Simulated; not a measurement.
**MnClF (model structure) sheet: optical absorption**

Aim: how much light one layer of MnClF (model structure) absorbs, and at which energies. The cell was made here by substitution or stacking, whether or not such a phase is known.

Program: an electronic-structure code. Level of theory: DFT, PBE+U, plane-wave PAW, default files, scalar-relativistic, independent-particle optical response without local fields. Results are calculated unless marked as measured.

**1. The starting structure**

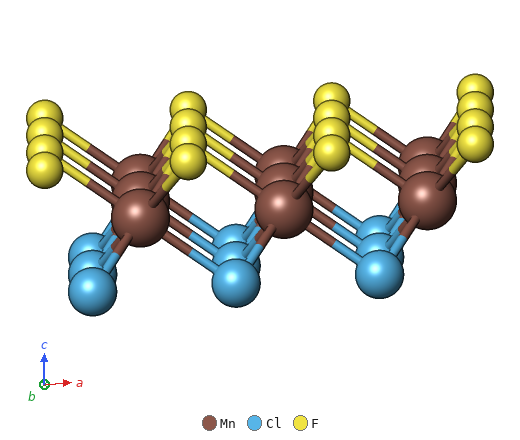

Start, viewed nearly edge on; manganese brown, chlorine blue, fluorine yellow. 3×3×1 cells are drawn. Bonds to atoms that aren't drawn are left out. Some periodic images of atoms are drawn too.

The cell holds 3 atoms: 1 Mn, 1 Cl and 1 F. Cell: a = 3.251 Å, b = 3.251 Å, c = 28.936 Å, α = 90.0°, β = 90.0°, γ = 60.0°. The Cl of the upper face replaced by F in a single layer of MnCl2. Vacuum lies along c. The height across the vacuum is the one that the program set for its solve, not the one typed.

**2. Relaxation**

The structure was built or cut out here, so it is relaxed before any spectrum is computed.

This step: DFT, PBE+U, plane-wave PAW, default files, scalar-relativistic, relaxation.

Input file input.yaml:

```yaml
crystal:
  lattice:
    - [3.25077259, 0.0, 0.0]
    - [1.6253863, 2.81525165, 0.0]
    - [0.0, 0.0, 18.91166667]
  atoms:
    - { symbol: Mn, position: [0.66666667, 0.66666667, 0.5], spin: 4.0 }
    - { symbol: Cl, position: [0.33333333, 0.33333333, 0.43210886] }
    - { symbol: F, position: [0.0, 0.0, 0.56789114] }
  periodic: [true, true, false]
magnetization:
  spin_polarized: true
kpoints:
  mp_grid: { grid: [9, 9, 1] }
scf:
  occupations: { method: fermi_dirac, width: 0.05 }
hamiltonian:
  xc: pbe
  pseudopotentials: { kind: paw }
  hubbard: [{ species: Mn, l: d, u_eff: 3.9 }]
output:
  forces: true
  stress: true
relax:
  f_tol: 0.02
  max_steps: 50
  cell: {}
```

Started as:

```
$ dft run input.yaml --threads 4 --pin off --max-ram 8192MiB --backend cpu --events-out ev --progress --plain --runs-dir out
```

Numbers of over 12 decimals in the logs are rounded to 6 here.

What it wrote:

```text
Warning: crystal.periodic: the lattice vector that does not repeat stood 0.000° off the slab's normal, 18.912 Å along it as the deck builds it. The run solves the slab on a vector along the normal, 28.936 Å long, with every atom where it was (on the deck's vector they left 16.34 Å outside them, and the widest stretch free of ions among them is 1.28 Å). A fractional position that the run reports is one of the run's ce [...]
crystal.periodic: the lattice vector that does not repeat stood 0.000° off the slab's normal, 18.912 Å along it as the deck builds it. The run solves the slab on a vector along the normal, 28.936 Å long, with every atom where it was (on the deck's vector they left 16.34 Å outside them, and the widest stretch free of ions among them is 1.28 Å). A fractional position that the run reports is one of the run's cell, which [...]
Mn: projections on atomic orbitals take those of the free atom [Ne] 3s2 3p6 3d5 4s2, of charge +0.00 (hamiltonian.pseudopotentials.projection_atoms); the dataset's partial waves leave at most 9.0e-7 of an orbital's norm unspanned inside its sphere
Cl: projections on atomic orbitals take those of the free atom [Ne] 3s2 3p5, of charge +0.00 (hamiltonian.pseudopotentials.projection_atoms); the dataset's partial waves leave at most 2.1e-7 of an orbital's norm unspanned inside its sphere
F: projections on atomic orbitals take those of the free atom [He] 2s2 2p5, of charge +0.00 (hamiltonian.pseudopotentials.projection_atoms); the dataset's partial waves leave at most 1.6e-8 of an orbital's norm unspanned inside its sphere
Engine: dft, x86_64-unknown-linux-gnu
Pseudopotentials: kind: paw
Pseudopotential: Mn, paw, valence charge 15, recommended cutoff 420 eV (normal), Mn.paw
Pseudopotential: Cl, paw, valence charge 7, recommended cutoff 420 eV (normal), Cl.paw
Pseudopotential: F, paw, valence charge 7, recommended cutoff 420 eV (normal), F.paw
Functional definition: PBE
  parameter kappa = 0.804
  parameter beta = 0.066725
  exchange = pbe_x(kappa = kappa, mu = beta*pi^2/3)
  correlation = pbe_c(beta = beta)
Crystal: 3 atoms, lattice volume = 264.812 Å³
Basis set: ecut = 420 eV, 5269 PW (Γ), exchange–correlation on 48×48×400 points (8 copies of the dense FFT grid, shifted against one another)
Bands: 21, of which v1, the nominal top of the filled ones, is band 15 counted from 1 (14 counted from 0)
Symmetry: 6 space group operations
Space group: P3m1 (ITA 156), of the structure as read, at distance tolerance 6.4e-5 Å
Magnetic group: BNS 156.49 (UNI 1279), of the structure as read, at distance tolerance 6.4e-5 Å
k-points: 12 of 81 (time reversal used)
Non-local potential: Mn, projectors of the file, l = 0: 3, l = 1: 2, l = 2: 3, l = 3: 1
Non-local potential: Cl, projectors of the file, l = 0: 2, l = 1: 2, l = 2: 2
Non-local potential: F, projectors of the file, l = 0: 2, l = 1: 2, l = 2: 1
PAW form: soft (Blöchl's): semilocal exchange-correlation on the pseudo side does not see the compensation charge
PAW one-centre angular grid: Mn, 590 points (default); XC on 64 Gauss nodes
PAW one-centre angular grid: Cl, 110 points (default); XC on 64 Gauss nodes
PAW one-centre angular grid: F, 110 points (default); XC on 64 Gauss nodes
Initial density: superposition of atomic densities (neutral atoms: chi_scale 0, normalization atom)
Starting moments: Σ|m| = 4 μB on 1 of 3 sites
Initial wavefunctions: pseudopotential atomic-orbital guess
Functional: x = pbe(κ = 0.804, μ = 0.219515), c = pbe(β = 0.066725)
SCF iter   1: F=—  HF=-5787.821524 eV  |F-HF|=—  |Δ(HF+E_count)|=         —  Δρ=3.25e-2 (↑3.25e-2 ↓2.36e-2)  dr2=3.41e0  dr2_m=1.25e0  M=5.000 μB ∫|m|=5.000 μB  β_m=1.00  ethr=3.10e-3  ⟨swp⟩=12.8  Hψ=4079  notcnv=0
preconditioner: auto → none  [insulator: Δε(μ)=2.454 eV  Ē_g=11.749 eV  σ=0.050 eV  W_gap=1.00  n_scr=16 (ndim 8)  ℏωp=9.9 eV  f_vac=0.797  D(μ)=0.00/eV (n_scr^D=0)  ε∞_Penn≈1.7]
SCF iter   2: F=—  HF=-5787.055815 eV  |F-HF|=—  |Δ(HF+E_count)|=   7.66e-1  Δρ=7.14e-3 (↑6.37e-3 ↓7.14e-3)  dr2=3.53e-1  dr2_m=5.28e-3  M=5.000 μB ∫|m|=5.000 μB  β_m=1.00  ethr=3.10e-3  ⟨swp⟩=3.6  Hψ=1210  notcnv=0  defer=36
SCF iter   3: F=—  HF=-5787.148266 eV  |F-HF|=—  |Δ(HF+E_count)|=   9.25e-2  Δρ=4.18e-3 (↑4.18e-3 ↓3.79e-3)  dr2=1.10e-1  dr2_m=1.31e-3  M=5.000 μB ∫|m|=5.001 μB  β_m=1.00  ethr=1.22e-3  ⟨swp⟩=3.2  Hψ=1099  notcnv=0  defer=41
SCF iter   4: F=—  HF=-5787.210207 eV  |F-HF|=—  |Δ(HF+E_count)|=   6.19e-2  Δρ=1.71e-3 (↑1.58e-3 ↓1.71e-3)  dr2=1.16e-2  dr2_m=7.63e-5  M=5.000 μB ∫|m|=5.001 μB  β_m=1.00  ethr=3.80e-4  ⟨swp⟩=3.9  Hψ=1063  notcnv=0  defer=41
SCF iter   5: F=—  HF=-5787.246664 eV  |F-HF|=—  |Δ(HF+E_count)|=   3.65e-2  Δρ=7.08e-4 (↑7.08e-4 ↓6.44e-4)  dr2=2.10e-3  dr2_m=1.52e-4  M=5.000 μB ∫|m|=5.001 μB  β_m=1.00  ethr=3.99e-5  ⟨swp⟩=3.0  Hψ=945  notcnv=0  defer=41
SCF iter   6: F=—  HF=-5787.264163 eV  |F-HF|=—  |Δ(HF+E_count)|=   1.75e-2  Δρ=2.66e-4 (↑2.66e-4 ↓1.71e-4)  dr2=1.47e-4  dr2_m=5.91e-5  M=5.000 μB ∫|m|=5.001 μB  β_m=1.00  ethr=7.24e-6  ⟨swp⟩=2.6  Hψ=1010  notcnv=0  defer=41
SCF iter   7: F=—  HF=-5787.273142 eV  |F-HF|=—  |Δ(HF+E_count)|=   8.98e-3  Δρ=9.73e-5 (↑9.73e-5 ↓8.31e-5)  dr2=2.29e-5  dr2_m=1.29e-5  M=5.000 μB ∫|m|=5.001 μB  β_m=0.30  ethr=5.08e-7  ⟨swp⟩=3.0  Hψ=1059  notcnv=0  defer=41
Mixer restart at iter 7: flushing history
spin-set hold released at iteration 7 (site moments contracting): the magnetisation degrees of freedom join the quasi-Newton model from the next iteration; the mixer history was flushed
SCF iter   8: F=—  HF=-5787.278049 eV  |F-HF|=—  |Δ(HF+E_count)|=   4.91e-3  Δρ=1.38e-4 (↑1.38e-4 ↓9.55e-5)  dr2=1.14e-5  dr2_m=2.98e-5  M=5.000 μB ∫|m|=5.001 μB  β_m=0.65  ethr=7.89e-8  ⟨swp⟩=2.9  Hψ=1013  notcnv=0  defer=41
SCF iter   9: F=—  HF=-5787.283090 eV  |F-HF|=—  |Δ(HF+E_count)|=   5.04e-3  Δρ=1.31e-4 (↑1.07e-4 ↓1.31e-4)  dr2=3.65e-4  dr2_m=6.84e-6  M=5.000 μB ∫|m|=5.001 μB  β_m=0.53  ethr=3.94e-8  ⟨swp⟩=4.0  Hψ=1347  notcnv=0  defer=41
SCF iter  10: F=—  HF=-5787.283015 eV  |F-HF|=—  |Δ(HF+E_count)|=   7.43e-5  Δρ=8.48e-5 (↑5.31e-5 ↓8.48e-5)  dr2=3.88e-5  dr2_m=7.14e-6  M=5.000 μB ∫|m|=5.001 μB  β_m=0.50  ethr=3.94e-8  ⟨swp⟩=4.0  Hψ=1292  notcnv=0  defer=39
SCF iter  11: F=—  HF=-5787.283010 eV  |F-HF|=—  |Δ(HF+E_count)|=   5.12e-6  Δρ=4.05e-5 (↑4.05e-5 ↓2.49e-5)  dr2=1.03e-6  dr2_m=2.53e-6  M=5.000 μB ∫|m|=5.001 μB  β_m=0.55  ethr=3.94e-8  ⟨swp⟩=2.9  Hψ=873  notcnv=0  defer=34
[...]
E_closure    = 0.000000  (closes the sum)
  Σ components = -5788.282677   (vs F -5788.282677, Δ=0.00e0)
--- Forces (eV/Å), atoms counted from 1 ---
  atom   1  Mn     0.00000000     0.00000000     0.00038286
  atom   2  Cl     0.00000000     0.00000000     0.00203886
  atom   3  F     -0.00000000     0.00000000    -0.00242197
  max |Σ_I F_I| component: 2.45e-7 eV/Å
--- 2D stress c σ (N/m, compression-positive) ---
        0.010071       0.000000       0.000000
        0.000000       0.010071       0.000000
        0.000000       0.000000       0.000000
  P = ½ c Tr σ = 0.0101 N/m
Occupation matrices written to <dir>
--- The result so far, ahead of a search for a lower minimum behind the relaxation; the run's own can be another ---
--- Relaxed structure (7 steps of the walk, 7 accepted, 2 SCFs on fresh bases) ---
  F+E_penalty+E_count = -5788.28267681 eV   max|allowed force component| = 2.422e-3 eV/Å   (the final SCF, on the basis selected at the relaxed cell)
  cell:  # Å, volume = 316.3371 Å³
    - [3.552978, -3.155115675803212e-9, 0]
    - [1.776489, 3.076969, 0]
    - [0, 0, 28.935738]
  atoms:
    - { symbol: Mn, position: [0.666667, 0.666667, 0.333525] }
    - { symbol: Cl, position: [0.333333, 0.333333, 0.282293] }
    - { symbol: F, position: [3.100022223568281e-18, 2.5161480438379497e-18, 0.364544] }
--- Search for a lower minimum behind the relaxation: the rows below count on from the relaxation's ---
SCF iter   1: F=—  HF=-5788.344542 eV  |F-HF|=—  |Δ(HF+E_count)|=         —  Δρ=2.85e-2 (↑2.85e-2 ↓2.24e-2)  dr2=2.84e0  dr2_m=1.21e0  M=5.000 μB ∫|m|=5.000 μB  β_m=1.00  ethr=3.10e-3  ⟨swp⟩=12.0  Hψ=3758  notcnv=0
preconditioner: auto → none  [insulator: Δε(μ)=3.684 eV  Ē_g=11.075 eV  σ=0.050 eV  W_gap=1.00  n_scr=16 (ndim 8)  ℏωp=9.1 eV  f_vac=0.799  D(μ)=0.00/eV (n_scr^D=0)  ε∞_Penn≈1.7]
SCF iter   2: F=—  HF=-5787.615949 eV  |F-HF|=—  |Δ(HF+E_count)|=   7.29e-1  Δρ=5.68e-3 (↑5.24e-3 ↓5.68e-3)  dr2=2.84e-1  dr2_m=1.55e-3  M=5.000 μB ∫|m|=5.000 μB  β_m=1.00  ethr=3.10e-3  ⟨swp⟩=2.1  Hψ=1065  notcnv=0  defer=42
SCF iter   3: F=—  HF=-5787.955820 eV  |F-HF|=—  |Δ(HF+E_count)|=   3.40e-1  Δρ=3.28e-3 (↑3.28e-3 ↓3.23e-3)  dr2=7.72e-2  dr2_m=3.03e-4  M=5.000 μB ∫|m|=5.001 μB  β_m=1.00  ethr=9.80e-4  ⟨swp⟩=3.5  Hψ=1073  notcnv=0  defer=41
SCF iter   4: F=—  HF=-5788.122123 eV  |F-HF|=—  |Δ(HF+E_count)|=   1.66e-1  Δρ=1.24e-3 (↑1.24e-3 ↓1.16e-3)  dr2=8.01e-3  dr2_m=1.28e-4  M=5.000 μB ∫|m|=5.001 μB  β_m=1.00  ethr=2.66e-4  ⟨swp⟩=3.2  Hψ=961  notcnv=0  defer=41
SCF iter   5: F=—  HF=-5788.204588 eV  |F-HF|=—  |Δ(HF+E_count)|=   8.25e-2  Δρ=4.91e-4 (↑4.91e-4 ↓3.78e-4)  dr2=1.09e-3  dr2_m=1.49e-4  M=5.000 μB ∫|m|=5.001 μB  β_m=1.00  ethr=2.76e-5  ⟨swp⟩=3.0  Hψ=1056  notcnv=0  defer=41
SCF iter   6: F=—  HF=-5788.242522 eV  |F-HF|=—  |Δ(HF+E_count)|=   3.79e-2  Δρ=2.40e-4 (↑2.40e-4 ↓1.27e-4)  dr2=1.48e-4  dr2_m=3.78e-5  M=5.000 μB ∫|m|=5.001 μB  β_m=1.00  ethr=3.74e-6  ⟨swp⟩=2.0  Hψ=869  notcnv=0  defer=41
SCF iter   7: F=—  HF=-5788.262226 eV  |F-HF|=—  |Δ(HF+E_count)|=   1.97e-2  Δρ=1.01e-4 (↑1.01e-4 ↓8.78e-5)  dr2=7.05e-5  dr2_m=1.16e-6  M=5.000 μB ∫|m|=5.001 μB  β_m=0.30  ethr=5.12e-7  ⟨swp⟩=2.9  Hψ=1071  notcnv=0  defer=41
Mixer restart at iter 7: flushing history
spin-set hold released at iteration 7 (site moments contracting): the magnetisation degrees of freedom join the quasi-Newton model from the next iteration; the mixer history was flushed
SCF iter   8: F=—  HF=-5788.272545 eV  |F-HF|=—  |Δ(HF+E_count)|=   1.03e-2  Δρ=6.60e-5 (↑6.60e-5 ↓6.22e-5)  dr2=4.29e-6  dr2_m=1.01e-5  M=5.000 μB ∫|m|=5.001 μB  β_m=0.65  ethr=2.43e-7  ⟨swp⟩=2.4  Hψ=826  notcnv=0  defer=41
SCF iter   9: F=—  HF=-5788.282730 eV  |F-HF|=—  |Δ(HF+E_count)|=   1.02e-2  Δρ=1.32e-4 (↑1.32e-4 ↓9.48e-5)  dr2=1.36e-4  dr2_m=1.85e-6  M=5.000 μB ∫|m|=5.001 μB  β_m=0.55  ethr=1.48e-8  ⟨swp⟩=4.0  Hψ=1355  notcnv=0  defer=41
SCF iter  10: F=—  HF=-5788.282678 eV  |F-HF|=—  |Δ(HF+E_count)|=   5.28e-5  Δρ=4.08e-5 (↑4.08e-5 ↓3.47e-5)  dr2=7.77e-6  dr2_m=3.06e-6  M=5.000 μB ∫|m|=5.001 μB  β_m=0.57  ethr=1.48e-8  ⟨swp⟩=3.2  Hψ=1076  notcnv=0  defer=41
SCF iter  11: F=—  HF=-5788.282678 eV  |F-HF|=—  |Δ(HF+E_count)|=   1.63e-7  Δρ=3.08e-5 (↑3.08e-5 ↓1.65e-5)  dr2=5.08e-6  dr2_m=8.90e-7  M=5.000 μB ∫|m|=5.001 μB  β_m=0.50  ethr=1.48e-8  ⟨swp⟩=3.0  Hψ=850  notcnv=0  defer=41
SCF iter  12: F=—  HF=-5788.282677 eV  |F-HF|=—  |Δ(HF+E_count)|=   1.05e-6  Δρ=7.48e-6 (↑7.43e-6 ↓7.48e-6)  dr2=1.19e-7  dr2_m=1.53e-7  M=5.000 μB ∫|m|=5.001 μB  β_m=0.59  ethr=1.48e-8  ⟨swp⟩=2.8  Hψ=797  notcnv=0  defer=41
SCF iter  13: F=-5788.282677 eV  HF=-5788.282677 eV  |F-HF|=6.66e-8  |Δ(HF+E_count)|=   6.14e-8  Δρ=3.22e-6 (↑3.22e-6 ↓2.90e-6)  dr2=7.24e-8  dr2_m=7.98e-9  M=5.000 μB ∫|m|=5.001 μB  ethr=3.45e-10  ⟨swp⟩=3.4  Hψ=1157  notcnv=0
SCF 1 converged in 13 iterations: F = -5788.282677 eV  dr2 = 7.24e-8
a single-point calculation of the run's input, under the relaxation's own `scf.mixing.negative_modes` where the relaxation goes by `scf.lower_state_search: light` itself or types `scf.max_iter`, was made at the relaxed geometry, from the atoms, in 13 SCF iterations in all. It converged +0.0 meV from the relaxation's final energy, with moments (4.32, 0.06, 0.06 Bohr magnetons, atom by atom), which does not count as lower, and the relaxation's result stands. No further magnetic order was relaxed to its end, and one can end lower (see `relax.adjacent_minimum`).
SCF converged after 9 iterations
an eigenvalue changed by more than its tolerance at an iteration that met the thresholds in force, so the SCF went on 2 times, its first undamped step at iteration 8: the last check found none over its tolerance
Magnetization: 5.0000 μB (17.0000 up, 12.0000 down)
Absolute magnetization: 5.0010 μB (∫|ρ↑−ρ↓|, with the PAW one-centre terms)
Spin contamination: 0.0060 ħ² per cell (⟨S²⟩ above its minimum at these occupations)
Per-site moments (μB) at R_I (Å): [(4.316437, 0.923624), (0.064977, 1.043999), (0.059931, 0.923624)]
Free energy (F): -5788.282677 eV
Harris-Foulkes:  -5788.282677 eV  (|F-HF|=9.09e-13)
Internal energy: -5788.282677 eV  (E = F + TS)
E sigma→0 (E₀):  -5788.282677 eV
Fermi energy:    -5.206165 eV
--- Per-component energies (eV) ---
  E_band       = -759.988017
  E_kinetic    = 663.481873
  E_local      = -45976.394809  (includes V_loc(G=0)·N_el)
  E_nonlocal   = 357.125883
  E_hartree    = 22471.608800
  E_xc         = -296.321659
  E_vxc        = -363.949849  (∫ρ·V_xc dr)
  E_hubbard    = 0.411592  (on-site DFT+U / exact-exchange correction)
  E_vhub       = -9.321559  (the Hubbard potential's part of the band-sum identity)
  E_paw        = -2168.225569  (= ΣΔE_a)
  E_vpaw       = -374.149314  (= ΣTr[D̂ρ^β])
  E_aug_tail   = 0.002133  (compensation charges beyond the density's cutoff)
  E_ewald      = 19160.029080
  E_smearing   = -0.000000  (= −TS)
  E_closure    = 0.000000  (closes the sum)
  Σ components = -5788.282677   (vs F -5788.282677, Δ=0.00e0)
--- Forces (eV/Å), atoms counted from 1 ---
  atom   1  Mn     0.00000000     0.00000000     0.00038286
  atom   2  Cl     0.00000000     0.00000000     0.00203886
  atom   3  F     -0.00000000     0.00000000    -0.00242197
  max |Σ_I F_I| component: 2.45e-7 eV/Å
--- 2D stress c σ (N/m, compression-positive) ---
        0.010071       0.000000       0.000000
        0.000000       0.010071       0.000000
        0.000000       0.000000       0.000000
  P = ½ c Tr σ = 0.0101 N/m
--- Relaxed structure (7 steps of the walk, 7 accepted, 2 SCFs on fresh bases) ---
  F+E_penalty+E_count = -5788.28267681 eV   max|allowed force component| = 2.422e-3 eV/Å   (the final SCF, on the basis selected at the relaxed cell)
  cell:  # Å, volume = 316.3371 Å³
    - [3.552978, -3.155115675803212e-9, 0]
    - [1.776489, 3.076969, 0]
    - [0, 0, 28.935738]
  atoms:
    - { symbol: Mn, position: [0.666667, 0.666667, 0.333525] }
    - { symbol: Cl, position: [0.333333, 0.333333, 0.282293] }
    - { symbol: F, position: [3.100022223568281e-18, 2.5161480438379497e-18, 0.364544] }
```

The job ended after 13 s (4 threads of AMD EPYC 9R45, shared host; peak memory 0.75 GiB).

With the open boundary the program solves in a cell lengthened to 28.9 Å along the normal; volumes below are of that cell.

Step by step:

```csv
step,energy less that of the first step (eV),largest force component (eV/Å),volume (Å³)
1,0.0000,4.5117,264.81
2,-0.7935,1.4411,291.25
3,-0.9427,0.3345,302.51
4,-0.9532,0.0680,309.77
5,-0.9538,0.0073,309.03
6*,-0.9941,0.0051,309.03
7,-0.9976,0.0116,314.30
8,-0.9974,0.0028,316.34
9*,-0.9997,0.0024,316.34
9*,-0.9997,0.0024,316.34
```

Relaxation steps marked * repeat the geometry before them on a plane-wave basis chosen anew for their cell, so energy and pressure can jump there.

The run keeps the 6 symmetry operations that it works with, so distortions that break them were not tested.

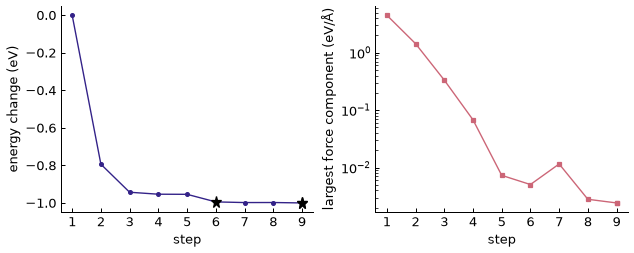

Energy and largest force along the relaxation. Stars mark steps on a basis chosen anew.

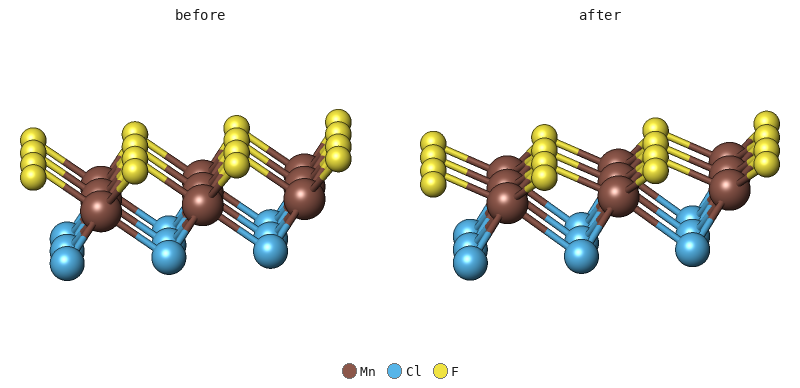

The structure before and after the relaxation, drawn at the same scale. Bonds to atoms that aren't drawn are left out.

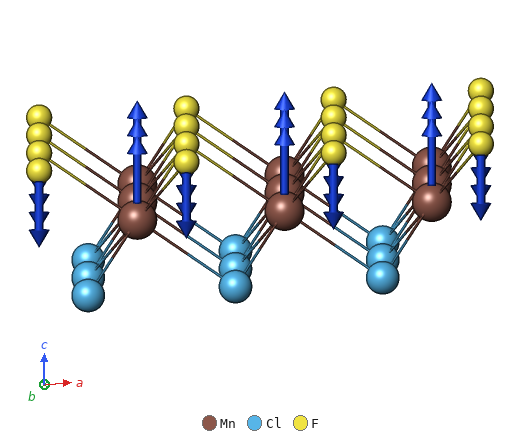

Displacements in the relaxation, exaggerated, measured against the changing cell; the longest in the cell stands for 0.19 Å. Bonds to atoms that aren't drawn are left out. 3×3×1 cells are drawn. Some periodic images of atoms are drawn too.

| cell as run | before | after | change |
| --- | --- | --- | --- |
| a (Å) | 3.251 | 3.553 | +9.3 % |
| b (Å) | 3.251 | 3.553 | +9.3 % |

The atoms that moved most (Å, along periodic axes as changes of fractional coordinates times the final cell, across vacuum about the mean position):

| atom | dx | dy | dz | length |
| --- | --- | --- | --- | --- |
| Mn1 | 0.000 | 0.000 | 0.195 | 0.195 |
| F3 | 0.000 | 0.000 | -0.191 | 0.191 |

Final coordinates:

```xyz
3
Lattice="3.5530 0.0000 0.0000 1.7765 3.0770 0.0000 0.0000 0.0000 28.9357" Properties=species:S:1:pos:R:3
Mn    3.5530    2.0513    9.6508
Cl    1.7765    1.0257    8.1684
F     0.0000    0.0000   10.5484
```

The relaxation ends with a largest force component of 0.0024 eV/Å.

(Part 1 of 2 ends here.)

[Logs are printed without paths, hosts, clocks, repeated set-up lines and the standing remarks that a program may print on its own settings, such as how far it seeks lower states.]

[Hosts, paths, dates, database ids (printed as entryN), source tags and the programs' standing remarks are cut or masked in the printed files.]
